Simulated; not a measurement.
## Energy of ScPt along a shift of atoms along one path

System: ScPt (2 atoms in the cell).
Method: DFT r2SCAN, scalar-relativistic, plane waves, PAW, no spin polarisation.

The 6 runs differ only in the geometry, by a shift of atoms along one path in a fixed cell. The shift s is measured from run 4: Sc1 moves along the Cartesian direction (0.00, 0.00, −1.00). The structure derives from an entry of the Crystallography Open Database.

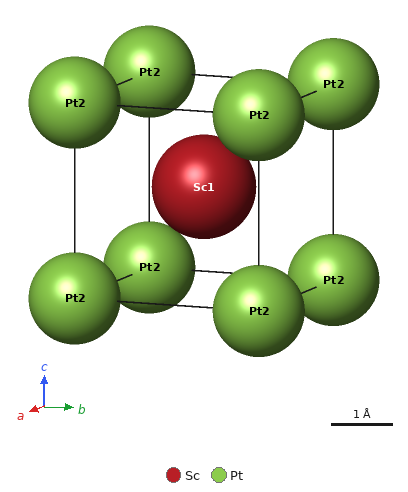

Figure 1. The structure of run 4 (spheres-only view of the cell of the calculation, seen slightly off an axis; atoms are numbered from 1 in the order of the input). An atom can appear more than once, as a periodic image.

**Input of run 4**
```yaml
crystal:
  lattice:
    - [3.27, 0.0, 0.0]
    - [0.0, 3.27, 0.0]
    - [0.0, 0.0, 3.27]
  atoms:
    - { symbol: Sc, position: [0.5, 0.5, 0.5229357798] }
    - { symbol: Pt, position: [0.0, 0.0, 0.0] }
basis:
  ecutwfc: 500
kpoints:
  mp_grid: { grid: [14, 14, 14] }
hamiltonian:
  xc: r2scan
scf:
  occupations: { method: gaussian, width: 0.15 }
output:
  forces: true
  stress: true
  eigenvalues: true
```

Command:
```bash
dft run input.yaml --threads 1 --pin off --max-ram 2560MiB --backend cpu --events-out ev --progress --plain --runs-dir out
```

Lattice vectors (Å) and fractional positions of run 4:
```
   3.270000    0.000000    0.000000
   0.000000    3.270000    0.000000
   0.000000    0.000000    3.270000
Sc  0.500000  0.500000  0.522936
Pt  0.000000  0.000000  0.000000
```

Run 2 differs from it as follows:
```diff
-    - { symbol: Sc, position: [0.5, 0.5, 0.5229357798] }
+    - { symbol: Sc, position: [0.5, 0.5, 0.5573394495] }
```

**Results, with one run withheld**

| run | shift s of Sc1 (Å) | free energy per atom, from the lowest run given (meV) | pressure (GPa) | force along the path (eV/Å) |
| --- | --- | --- | --- | --- |
| 1 | −0.1500 | 47.37 | 4.25 | 0.895 |
| 2 | −0.1125 | ? | ? | ? |
| 3 | −0.0375 | 10.54 | 2.61 | 0.425 |
| 4 | 0.0000 | 3.93 | 2.31 | 0.280 |
| 5 | 0.0375 | 0.00 | 2.12 | 0.139 |
| 6 | 0.2250 | 19.90 | 3.04 | −0.575 |

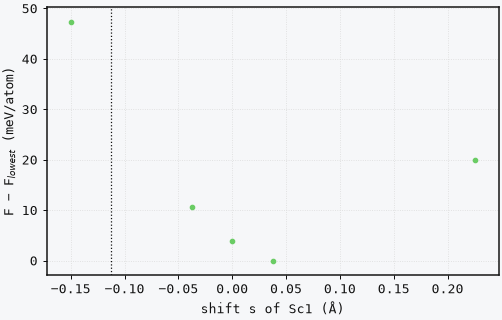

Figure 2. Free energy per atom of the runs given; the dotted line marks run 2.

What should run 2 give?

A cubic polynomial in the coordinate, fitted to the 5 runs given, misses them by at most 0.02 meV per atom. With x = s − 0.0150, it reads F = 2.0245 − 111.25 x + 966.58 x² − 150.01 x³ (meV per atom). At run 2 it gives 32.23 meV per atom, and the run itself gives 32.14. The slope of the fit gives a force −dF/ds of 0.730 eV/Å along the path (summed over the atoms that move), and the printed forces give 0.731 eV/Å. The fit has its minimum at s = 0.0733 Å.

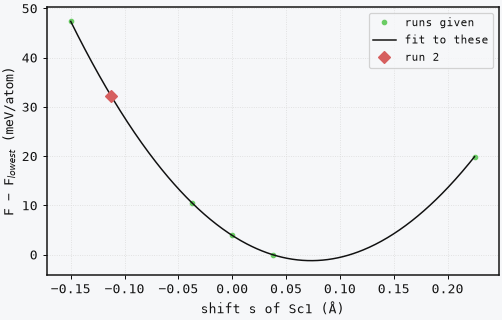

Figure 3. The fit and the withheld run.

**Output, shortened to warnings, some set-up lines, iterations and results (run 2)**
```
Basis set: ecut = 500 eV, 895 PW (Γ), exchange–correlation on 96×96×96 points (64 copies of the dense FFT grid, shifted against one another)
Symmetry: 8 space group operations
k-points: 288 of 2744 (time reversal used)
Initial density: superposition of atomic densities (neutral atoms: chi_scale 0, normalization atom), corrected by the library's trained network
[...]
SCF iter   1: F=—  HF=-14679.947148 eV  |F-HF|=—  |Δ(HF+E_count)|=         —  Δρ=1.99e-2  dr2=2.47e-1  dr2_τ=3.11e-2  ethr=1.77e-3  ⟨swp⟩=4.7  Hψ=21622  notcnv=0
SCF iter   2: F=—  HF=-14679.943303 eV  |F-HF|=—  |Δ(HF+E_count)|=   3.85e-3  Δρ=5.47e-3  dr2=1.70e-2  dr2_τ=6.29e-3  ethr=8.52e-4  ⟨swp⟩=2.0  Hψ=8916  notcnv=0  defer=75
SCF iter   3: F=—  HF=-14679.943809 eV  |F-HF|=—  |Δ(HF+E_count)|=   5.06e-4  Δρ=2.62e-3  dr2=1.94e-3  dr2_τ=3.00e-4  ethr=5.86e-5  ⟨swp⟩=2.0  Hψ=8726  notcnv=0  defer=75
SCF iter   4: F=—  HF=-14679.944335 eV  |F-HF|=—  |Δ(HF+E_count)|=   5.27e-4  Δρ=1.32e-3  dr2=5.80e-4  dr2_τ=4.58e-5  ethr=6.70e-6  ⟨swp⟩=2.5  Hψ=8297  notcnv=0  defer=75
SCF iter   5: F=—  HF=-14679.944364 eV  |F-HF|=—  |Δ(HF+E_count)|=   2.83e-5  Δρ=2.60e-4  dr2=1.94e-5  dr2_τ=2.66e-6  ethr=2.00e-6  ⟨swp⟩=2.0  Hψ=7350  notcnv=0  defer=75
SCF iter   6: F=—  HF=-14679.944391 eV  |F-HF|=—  |Δ(HF+E_count)|=   2.70e-5  Δρ=4.32e-5  dr2=4.28e-7  dr2_τ=7.06e-8  ethr=6.68e-8  ⟨swp⟩=2.0  Hψ=7523  notcnv=0  defer=75
SCF iter   7: F=—  HF=-14679.944392 eV  |F-HF|=—  |Δ(HF+E_count)|=   8.01e-7  Δρ=1.49e-5  dr2=1.06e-7  dr2_τ=6.64e-9  ethr=3.45e-10  ⟨swp⟩=6.0  Hψ=23824  notcnv=0
SCF iter   8: F=-14679.944392 eV  HF=-14679.944392 eV  |F-HF|=4.60e-9  |Δ(HF+E_count)|=   1.79e-8  Δρ=2.82e-6  dr2=2.90e-9  dr2_τ=3.19e-10  ethr=3.45e-10  ⟨swp⟩=4.0  Hψ=16853 …
SCF 1 converged in 8 iterations: F = -14679.944392 eV  dr2 = 2.90e-9
SCF converged after 8 iterations
Free energy (F): -14679.944392 eV
Harris-Foulkes:  -14679.944392 eV  (|F-HF|=4.60e-9)
Internal energy: -14679.933872 eV  (E = F + TS)
E sigma→0 (E₀):  -14679.939132 eV
Entropy (-TS):   -0.010519 eV (-5.260 meV/atom)
Fermi energy:    17.163889 eV
--- Per-component energies (eV) ---
  E_band       = -360.891829
  E_kinetic    = 902.923225
  E_local      = -2513.894235  (includes V_loc(G=0)·N_el)
  E_nonlocal   = 281.133039
  E_hartree    = 920.673881
  E_xc         = -353.210512
  E_vxc        = -484.110333  (∫ρ·V_xc dr)
  E_paw        = -10443.860355  (= ΣΔE_a)
  E_vpaw       = -419.982608  (= ΣTr[D̂ρ^β])
  E_aug_tail   = 0.000149  (compensation charges beyond the density's cutoff)
  E_vtau       = 31.691955  (kinetic-family band-sum trace: ∫τ·v_τ [+ j·A + Jᵃ·Aᵃ] dr)
  E_ewald      = -3473.229078
  E_core_change = -0.469986  (= ΣΔE_core)
  E_smearing   = -0.010519  (= −TS)
  E_closure    = -0.000000  (closes the sum)
  Σ components = -14679.944392   (vs F -14679.944392, Δ=0.00e0)
--- Forces (eV/Å), atoms counted from 1 ---
  atom   1  Sc     0.00000000     0.00000000    -0.73114030
  atom   2  Pt     0.00000000     0.00000000     0.73110814
  max |Σ_I F_I| component: 3.22e-5 eV/Å
--- Stress (GPa, compression-positive) ---
        3.777305       0.000000      -0.000000
        0.000000       3.777305       0.000000
        0.000000       0.000000       3.200595
  P = ⅓ Tr σ = 3.5851 GPa (35.851 kbar)
```

Notes: Spin–orbit coupling is left out, which matters for Pt.

Time and hardware: 6 timed runs behind this (r2SCAN single point; inputs of 2 atoms) needed 14 to 26 s of wall time each (median 16 s), on one thread of virtual AMD Turin (Zen 5). The hosts were shared, so the times are rough. The program was a development build.
